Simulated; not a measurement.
# ZrO2 (Cubic zirconia, Fm-3m) under uniaxial strain along [001], part 2 of 3

Wanted: the shifts of the zone-centre modes of ZrO2 (Cubic zirconia, Fm-3m) with strain.

DFT LDA, scalar-relativistic, plane waves, PAW; PAW set soft_1.

So far. Step 3 (Tight relaxation): The forces vanish by symmetry and the pressure is -0.004 GPa, within the tolerances set. The cell now holds 10.58 Å³/atom.

The database entry behind the starting cell differs from later determinations by our own check (about 0.5 % short), so it need not match the best structure at ambient conditions.

### 4. Modes at rest

The modes at rest are the reference of the series, and the response to a field gives the dielectric tensor and the Born charges.

File input.yaml:

```yaml
crystal:
  lattice:
    - [0.0, 2.5132368713, 2.5132368713]
    - [2.5132368713, 0.0, 2.5132368713]
    - [2.5132368713, 2.5132368713, 0.0]
  atoms:
    - { symbol: O, position: [0.25, 0.25, 0.25] }
    - { symbol: O, position: [0.75, 0.75, 0.75] }
    - { symbol: Zr, position: [0.0, 0.0, 0.0] }
kpoints:
  mp_grid: { grid: [8, 8, 8] }
hamiltonian:
  xc: lda
  pseudopotentials: { kind: paw, paw: { folder: soft_1 }, xc_functional: pbe }
scf:
  occupations: { method: fixed }
output:
  eigenvalues: true
phonons:
  method: dfpt
  dielectric: true
  rigid_motions: translations
```

Started as:

```
$ dft run input.yaml --threads 4 --pin off --max-ram 10240MiB --backend cpu --events-out ev --progress --plain --runs-dir out
```

Numbers of over 12 decimals in the logs are rounded to 6 here.

Log:

```text
[...]
Crystal: 3 atoms, lattice volume = 31.749 Å³
Basis set: ecut = 420 eV, 609 PW (Γ), exchange–correlation on 48×48×48 points (8 copies of the dense FFT grid, shifted against one another)
Bands: 16, of which v1, the nominal top of the filled ones, is band 12 counted from 1 (11 counted from 0)
Symmetry: 48 space group operations
k-points: 95 of 512 (irreducible under 4 space group operations, time reversal used)
[...]
SCF iter   1: F=—  HF=-5193.751753 eV  |F-HF|=—  |Δ(HF+E_count)|=         —  Δρ=5.61e-2  dr2=9.29e-1  ethr=3.10e-3  ⟨swp⟩=4.0  Hψ=6721  notcnv=0  defer=190
[...]
SCF iter   9: F=-5193.579285 eV  HF=-5193.579285 eV  |F-HF|=7.28e-12  |Δ(HF+E_count)|=  4.82e-10  Δρ=1.48e-7  dr2=7.85e-12  ethr=1.00e-12  ⟨swp⟩=7.0  Hψ=9988  notcnv=0
SCF 1 converged in 9 iterations: F = -5193.579285 eV  dr2 = 7.85e-12
[...]
DFPT response loops at Γ: preconditioner auto → none (the input reference at scf.mixing.eps_inf says where Resta's filter doesn't serve); β = 0.50; Broyden in place of MSR1
SCF converged after 9 iterations
Free energy (F): -5193.579285 eV
[...]
Internal energy: -5193.579285 eV  (E = F + TS)
E sigma→0 (E₀):  -5193.579285 eV
Fermi energy:    12.358904 eV
[...]
--- Band table (eV; the first three rows and the last of 95) ---
  k-point 0: bands = [... 8 lower, 6.8559, 11.8030, 11.8030, 11.8030, 15.7098, 15.7098, 19.0098, 22.2153]
  k-point 1: bands = [... 8 lower, 7.3149, 11.4274, 11.5001, 11.5001, 16.0287, 16.0287, 19.4762, 21.6399]
  k-point 2: bands = [... 8 lower, 8.3771, 10.6801, 10.9870, 10.9870, 16.4817, 16.4817, 19.3484, 21.4990]
  k-point 94: bands = [... 8 lower, 9.8958, 9.8958, 10.9221, 12.1445, 16.8666, 17.0417, 19.0002, 19.0002]
--- Phonons (Γ-DFPT): 2 representative perturbations + reference, on 95 of 512 k-points (Σ response iterations 6) ---
  k mesh reduced under 4 symmetry operations, with k and −k counted as one. Each operation leaves every solved perturbation unchanged. A smaller set is not considered because the run solves the response to a homogeneous field
  ASR residual: 1.064e-4 → 0.000e0 eV/Å²; symmetrization residual: 1.092e-6 eV/Å²
  ASR residual per site (eV/Å²): 2.92e-5 2.92e-5 1.06e-4
  Γ frequencies (cm⁻¹): 0.00 0.00 0.00 262.41 262.41 262.41 580.30 580.30 580.30
  ε∞ (high-frequency dielectric tensor):
        5.801390    -0.000000     0.000000
        0.000000     5.801390     0.000000
        0.000000     0.000000     5.801390
  ε⁰ (static dielectric tensor: ions relaxed, cell fixed):
       37.142153    -0.000000    -0.000000
       -0.000000    37.142153     0.000000
       -0.000000     0.000000    37.142153
  ε⁰ − ε∞ (ionic part):
       31.340763    -0.000000    -0.000000
       -0.000000    31.340763     0.000000
       -0.000000     0.000000    31.340763
  softest optical mode at Γ: 262.41 cm⁻¹; the repairs (sum rule, projections) moved no ω² at Γ by more than (0.82 cm⁻¹)²
  Born effective charges Z* (e; rows j = field, columns β = displacement):
    site 0:
        -2.87166    0.00000   -0.00000
        -0.00000   -2.87166   -0.00000
         0.00000    0.00000   -2.87166
    site 1:
        -2.87166   -0.00000    0.00000
         0.00000   -2.87166    0.00000
        -0.00000    0.00000   -2.87166
    site 2:
         5.74332   -0.00000    0.00000
         0.00000    5.74332    0.00000
         0.00000   -0.00000    5.74332
  Z* charge neutrality: 2.195e-6 e pre-enforcement
  k-mesh period / interband length: 28.4 Å / 1.39 Å = 20.53 at k = (0.0000, 0.0000, 0.0000), direct gap 3.907 eV — 14 or more, which is no proof of convergence
  optical modes at Γ without the LO–TO term, one row a degenerate level:
      ω (cm⁻¹)  modes    IR ((D/Å)²/amu)
        262.41      3            96.3759
        580.30      3             0.0000
  optical modes at Γ + LO–TO along q̂ = [1.0000, 0.0000, 0.0000]:
      ω (cm⁻¹)  modes    IR ((D/Å)²/amu)
        262.41      2            64.2506
        580.30      3             0.0000
        663.97      1            32.1253
  optical modes at Γ + LO–TO along q̂ = [0.0000, 1.0000, 0.0000]:
      ω (cm⁻¹)  modes    IR ((D/Å)²/amu)
        262.41      2            64.2506
        580.30      3             0.0000
        663.97      1            32.1253
  optical modes at Γ + LO–TO along q̂ = [0.0000, 0.0000, 1.0000]:
      ω (cm⁻¹)  modes    IR ((D/Å)²/amu)
        262.41      2            64.2506
        580.30      3             0.0000
        663.97      1            32.1253
```

Run time: 31 s. Hardware: 4 threads of Intel Xeon at 2.50GHz (Skylake/Cascade Lake), shared host; peak memory 0.49 GiB.

The column dr2 measures how far the density is from self-consistency, as an energy; F and HF (Harris–Foulkes) agree once it is small.

Numbers from this step:

* sum-rule residual before enforcement: 1.06e-4 eV/Å²
* miss of the charge sum rule: 2.19e-6 e
* point group: m-3m
* highest optical mode at the zone centre (no LO-TO term): 580.3 cm⁻¹
* lowest optical zone-centre mode: 262.4 cm⁻¹
* mean high-frequency dielectric constant: 5.801
* largest Born charge (third of the trace): 5.743 e
* mean static dielectric constant: 37.14
* top of the zone-centre spectrum with the field: 664.0 cm⁻¹

Without the LO-TO term. Patterns of degenerate modes are one choice out of their space. The modes at Γ (shares of kinetic energy by element, %):

```
mode  frequency (cm⁻¹)  symmetry  O %  Zr %
   1               0.0  acoustic   26    74
   2               0.0  acoustic   26    74
   3               0.0  acoustic   26    74
   4             262.4       T1u   74    26
   5             262.4       T1u   74    26
   6             262.4       T1u   74    26
   7             580.3       T2g  100     0
   8             580.3       T2g  100     0
   9             580.3       T2g  100     0
```

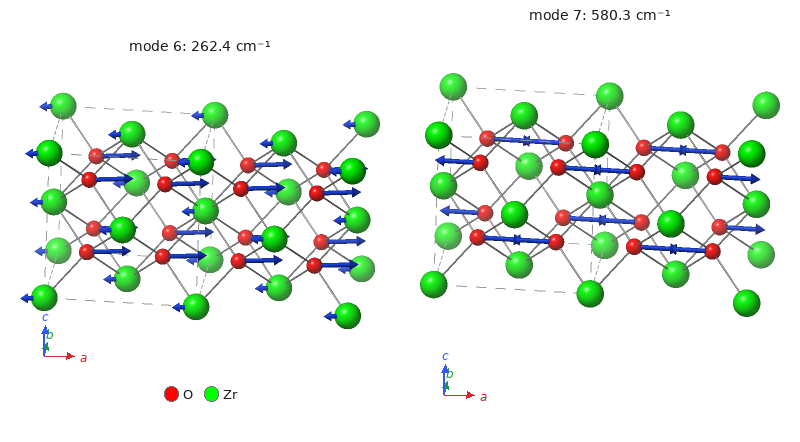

Displacement patterns of modes 6 and 7 at Γ; arrows are exaggerated. 2×1×1 conventional cells are drawn. Some periodic images of atoms are drawn too.

Optical modes at the zone centre, without and with the macroscopic field of the longitudinal modes; each column is sorted by frequency, so a row need not hold one and the same mode. Modes with and without the field, by row:

| rank among optical modes | no field (cm⁻¹) | q along (1, 0, 0) (cm⁻¹) |
| --- | --- | --- |
| 1 | 262.4 | 262.4 |
| 2 | 262.4 | 262.4 |
| 3 | 262.4 | 580.3 |
| 4 | 580.3 | 580.3 |
| 5 | 580.3 | 580.3 |
| 6 | 580.3 | 664 |

Born charge (rows field, columns displacement) (e), principal values of the symmetric part by kind of site:

```
atom  atoms with these values    low  middle   high   mean
  O1                        2  -2.87   -2.87  -2.87  -2.87
 Zr3                        1   5.74    5.74   5.74   5.74
```

In full for O1:

```
-2.87  0.00  0.00
 0.00 -2.87  0.00
 0.00  0.00 -2.87
```

High-frequency dielectric tensor:

```
5.80 0.00 0.00
0.00 5.80 0.00
0.00 0.00 5.80
```

Static dielectric tensor (ions relaxed, fixed cell):

```
37.14  0.00  0.00
 0.00 37.14  0.00
 0.00  0.00 37.14
```

Transverse modes. Infrared lines, with heights relative to the strongest:

```csv
position (cm⁻¹),label,relative intensity
262,T1u,100
580,T2g,0.0
```

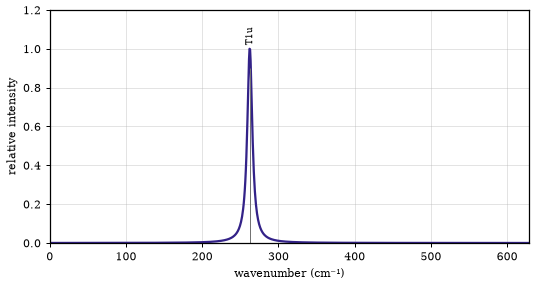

The infrared spectrum, broadened with Lorentzians of width 8 cm⁻¹; bars mark the lines.

Before it was imposed, the acoustic sum rule was missed by 1.1e-4 eV/Å² and the charge sum rule by 2.2e-6 e. Small misses are needed for a sound result but don't prove that mesh and cutoff are converged. The lowest optical mode is real, 262 cm⁻¹.

### 5. A member of the series: uniaxial strain of +4 % along [001]

The cell takes a uniaxial strain of +4 % along [001]. The strained length and the angles are held, while the rest of the cell and the atoms relax.

input.yaml, the sections that differ from step 4:

```yaml
crystal:
  lattice:
    - [0.0, 2.5012690974, 2.6137663461]
    - [2.5012690974, 0.0, 2.6137663461]
    - [2.5012690974, 2.5012690974, 0.0]
  atoms:
    - { symbol: O, position: [0.25, 0.25, 0.25] }
    - { symbol: O, position: [0.75, 0.75, 0.75] }
    - { symbol: Zr, position: [0.0, 0.0, 0.0] }
  conventional_axes: [[-1, 1, 1], [1, -1, 1], [1, 1, -1]]
output:
  forces: true
  stress: true
  eigenvalues: true
relax:
  adjacent_minimum: "off"
  f_tol: 0.001
  max_steps: 60
  cell: { stress_tol: 0.01, fix: [c, angles] }
# kpoints, hamiltonian, scf: as in step 4
# phonons: removed
```

Log:

```text
[...]
Crystal: 3 atoms, lattice volume = 32.705 Å³
Basis set: ecut = 420 eV, 625 PW (Γ)
Bands: 16, of which v1, the nominal top of the filled ones, is band 12 counted from 1 (11 counted from 0)
Symmetry: 16 space group operations
[...]
k-points: 59 of 512
[...]
--- Relaxed structure (4 steps of the walk, 4 accepted, 2 SCFs on fresh bases) ---
[...]
cell:  # Å, volume = 32.6109 Å³
    - [0.0, 2.497657, 2.6137663461]
    - [2.497657, 0, 2.6137663461]
    - [2.497657, 2.497657, 0]
  atoms:
    - { symbol: O, position: [0.250000, 0.250000, 0.250000] }
    - { symbol: O, position: [0.750000, 0.750000, 0.750000] }
    - { symbol: Zr, position: [0, 0, 0] }
[key lines of the parts left out:]
SCF converged after 5 iterations
Free energy (F): -5193.498071 eV
Fermi energy:    12.104029 eV
P = ⅓ Tr σ = -6.7638 GPa (-67.638 kbar)
```

Elapsed: 18 s, on 4 threads; peak memory 0.35 GiB; 26 s of CPU time.

Relaxation path:

```
step  energy less that of the first step (eV)  largest force component (eV/Å)  pressure (GPa)  volume (Å³)
   1                                   0.0000                          0.0000           -7.46        32.71
   2                                  -0.0007                          0.0000           -6.47        32.58
   3                                  -0.0006                          0.0000           -6.76        32.61
  4*                                  -0.0003                          0.0000           -6.78        32.61
   5                                  -0.0003                          0.0000           -6.76        32.61
  6*                                  -0.0003                          0.0000           -6.76        32.61
```

Relaxation steps marked * repeat the geometry before them on a plane-wave basis chosen anew for their cell, so energy and pressure can jump there.

The run keeps the 16 symmetry operations that it works with, so distortions that break them were not tested.

```csv
"conventional cell, symmetrised",before,after,change
a (Å),3.537,3.532,-0.1 %
b (Å),3.537,3.532,-0.1 %
c (Å),5.228,5.228,-0.0 %
volume (Å³/atom),10.90,10.87,-0.3 %
```

Final coordinates:

```cif
data_structure
_symmetry_space_group_name_H-M 'P 1'
_symmetry_Int_Tables_number 1
_cell_length_a 3.6153
_cell_length_b 3.6153
_cell_length_c 3.5322
_cell_angle_alpha 60.757
_cell_angle_beta 60.757
_cell_angle_gamma 58.486
_cell_volume 32.61
loop_
_atom_site_label
_atom_site_type_symbol
_atom_site_fract_x
_atom_site_fract_y
_atom_site_fract_z
_atom_site_occupancy
O1 O 0.25000 0.25000 0.25000 1
O2 O 0.75000 0.75000 0.75000 1
Zr3 Zr 0.00000 0.00000 0.00000 1
```

This step gave:

* pressure: -6.764 GPa
* gap on the k-mesh: 2.815 eV
* volume per atom: 10.87 Å³

The forces vanish by symmetry.

The cell shrank by 0.3 % in volume.

### 6. Zone-centre modes of the member: uniaxial strain of +4 % along [001]

The zone-centre modes follow for uniaxial strain of +4 % along [001], with the response to a field.

input.yaml, the sections that differ from step 5:

```yaml
crystal:
  lattice:
    - [0.0, 2.4976568152, 2.6137663461]
    - [2.4976568152, 0.0, 2.6137663461]
    - [2.4976568152, 2.4976568152, 0.0]
  atoms:
    - { symbol: O, position: [0.25, 0.25, 0.25] }
    - { symbol: O, position: [0.75, 0.75, 0.75] }
    - { symbol: Zr, position: [0.0, 0.0, 0.0] }
output:
  eigenvalues: true
phonons:
  method: dfpt
  dielectric: true
  rigid_motions: translations
# kpoints, hamiltonian, scf: as in step 5
# relax: removed
```

Log:

```text
[...]
Crystal: 3 atoms, lattice volume = 32.611 Å³
Basis set: ecut = 420 eV, 625 PW (Γ), exchange–correlation on 60×60×60 points (8 copies of the dense FFT grid, shifted against one another)
Bands: 16, of which v1, the nominal top of the filled ones, is band 12 counted from 1 (11 counted from 0)
Symmetry: 16 space group operations
k-points: 260 of 512 (irreducible under 1 space group operation, time reversal used)
[...]
SCF iter   1: F=—  HF=-5193.645872 eV  |F-HF|=—  |Δ(HF+E_count)|=         —  Δρ=5.36e-2  dr2=8.53e-1  ethr=3.10e-3  ⟨swp⟩=4.0  Hψ=18367  notcnv=0  defer=513
[...]
SCF iter   9: F=-5193.498072 eV  HF=-5193.498072 eV  |F-HF|=9.09e-12  |Δ(HF+E_count)|=  7.84e-10  Δρ=2.00e-7  dr2=1.30e-11  ethr=1.00e-12  ⟨swp⟩=6.6  Hψ=26529  notcnv=0
SCF 1 converged in 9 iterations: F = -5193.498072 eV  dr2 = 1.30e-11
[...]
NSCF: frozen V_eff on 3 k-points
[...]
SCF converged after 9 iterations
Free energy (F): -5193.498072 eV
[...]
Internal energy: -5193.498072 eV  (E = F + TS)
E sigma→0 (E₀):  -5193.498072 eV
Fermi energy:    12.104028 eV
[...]
--- Band table (eV; the first three rows and the last of 260) ---
  k-point 0: bands = [... 8 lower, 6.6222, 11.0035, 11.5782, 11.5782, 14.9192, 15.4106, 18.4242, 21.3813]
  k-point 1: bands = [... 8 lower, 7.0267, 10.7151, 11.2150, 11.2700, 15.2605, 15.6768, 18.8866, 20.8658]
  k-point 2: bands = [... 8 lower, 8.0370, 10.1622, 10.5723, 10.7171, 15.8025, 16.0024, 18.7362, 20.7317]
  k-point 259: bands = [... 8 lower, 9.3338, 9.4060, 10.2576, 10.2743, 15.7726, 15.9604, 18.0964, 20.4954]
[...]
k mesh reduced under 1 symmetry operation, with k and −k counted as one. Each operation leaves every solved perturbation unchanged. A smaller set is not considered because the run solves the response to a homogeneous field
  ASR residual: 1.617e-4 → 0.000e0 eV/Å²; symmetrization residual: 1.665e-6 eV/Å²
  ASR residual per site (eV/Å²): 3.22e-5 3.22e-5 1.62e-4
  Γ frequencies (cm⁻¹): 0.00 0.00 0.00 221.93 229.81 229.81 505.33 579.40 579.40
  ε∞ (high-frequency dielectric tensor):
        5.752958     0.000000    -0.000000
       -0.000000     5.752958     0.000000
       -0.000000    -0.000000     6.082849
  ε⁰ (static dielectric tensor: ions relaxed, cell fixed):
       44.142261     0.000000     0.000000
        0.000000    44.142261    -0.000000
        0.000000    -0.000000    51.990758
  ε⁰ − ε∞ (ionic part):
       38.389303     0.000000     0.000000
        0.000000    38.389303    -0.000000
        0.000000    -0.000000    45.907909
[...]
Born effective charges Z* (e; rows j = field, columns β = displacement):
    site 0:
        -2.82086    0.00000    0.00000
        -0.00000   -2.82086    0.00000
         0.00000   -0.00000   -2.97894
    site 1:
        -2.82086    0.00000    0.00000
        -0.00000   -2.82086    0.00000
         0.00000   -0.00000   -2.97894
    site 2:
         5.64172   -0.00000   -0.00000
         0.00000    5.64172   -0.00000
        -0.00000    0.00000    5.95788
  Z* charge neutrality: 1.241e-6 e pre-enforcement
[...]
optical modes at Γ without the LO–TO term, one row a degenerate level:
      ω (cm⁻¹)  modes    IR ((D/Å)²/amu)
        221.93      1            34.5704
        229.81      2            61.9975
        505.33      1             0.0000
        579.40      2             0.0000
  optical modes at Γ + LO–TO along q̂ = [1.0000, 0.0000, 0.0000]:
      ω (cm⁻¹)  modes    IR ((D/Å)²/amu)
        221.93      1            34.5704
        229.81      1            30.9987
        505.33      1             0.0000
        579.40      2             0.0000
        636.57      1            30.9987
  optical modes at Γ + LO–TO along q̂ = [0.0000, 1.0000, 0.0000]:
      ω (cm⁻¹)  modes    IR ((D/Å)²/amu)
        221.93      1            34.5704
        229.81      1            30.9987
        505.33      1             0.0000
        579.40      2             0.0000
        636.57      1            30.9987
  optical modes at Γ + LO–TO along q̂ = [0.0000, 0.0000, 1.0000]:
      ω (cm⁻¹)  modes    IR ((D/Å)²/amu)
        229.81      2            61.9975
        505.33      1             0.0000
        579.40      2             0.0000
        648.81      1            34.5704
```

The job ended after 95 s (4 threads; peak memory 0.79 GiB; 3.6 min of CPU time).

This step gave:

| Item | Value |
| --- | --- |
| sum-rule residual before enforcement | 1.62e-4 eV/Å² |
| miss of the charge sum rule | 1.24e-6 e |
| point group | 4/mmm |
| highest optical mode at the zone centre (no LO-TO term) | 579.4 cm⁻¹ |
| lowest optical zone-centre mode | 221.9 cm⁻¹ |
| mean high-frequency dielectric constant | 5.863 |
| largest Born charge (third of the trace) | 5.747 e |
| mean static dielectric constant | 46.76 |
| top of the zone-centre spectrum with the field | 648.8 cm⁻¹ |

Without the LO-TO term. Patterns of degenerate modes are one choice out of their space. Modes at Γ, with each element's share of the kinetic energy:

```csv
mode,frequency (cm⁻¹),symmetry,O %,Zr %
1,0.0,acoustic,26,74
2,0.0,acoustic,26,74
3,0.0,acoustic,26,74
4,221.9,A2u,74,26
5,229.8,Eu,74,26
6,229.8,Eu,74,26
7,505.3,B1g,100,0
8,579.4,Eg,100,0
9,579.4,Eg,100,0
```

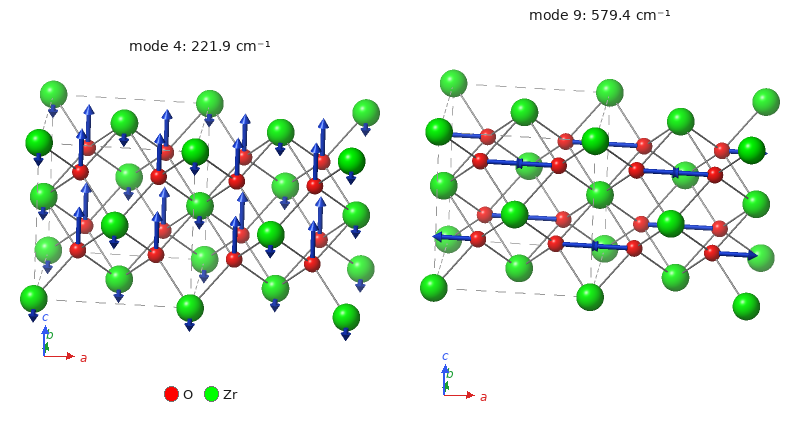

Displacement patterns of modes 4 and 9 at Γ; arrows are exaggerated. 2×1×1 conventional cells are drawn. Some periodic images of atoms are drawn too.

Transverse modes. Lines of the infrared spectrum (strongest = 100):

```csv
position (cm⁻¹),label,relative intensity
222,A2u,56
230,Eu,100
505,B1g,0.0
579,Eg,0.0
```

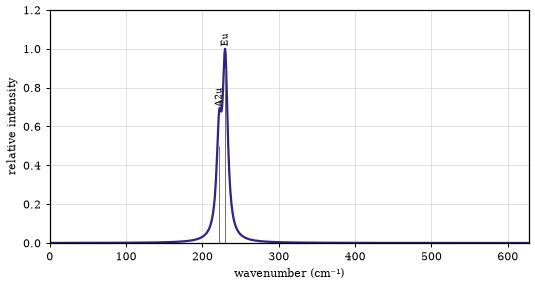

The infrared spectrum, broadened with Lorentzians of width 8 cm⁻¹; bars mark the lines.

Without the LO-TO term the lowest optical mode is real, 222 cm⁻¹, and the highest lies at 579.4 cm⁻¹.

(Part 2 of 3 ends here.)

[Logs are printed without paths, hosts, clocks, repeated set-up lines and the standing remarks that a program may print on its own settings, such as how far it seeks lower states.]

[Hosts, paths, dates, database ids (printed as entryN), source tags and the programs' standing remarks are cut or masked in the printed files.]
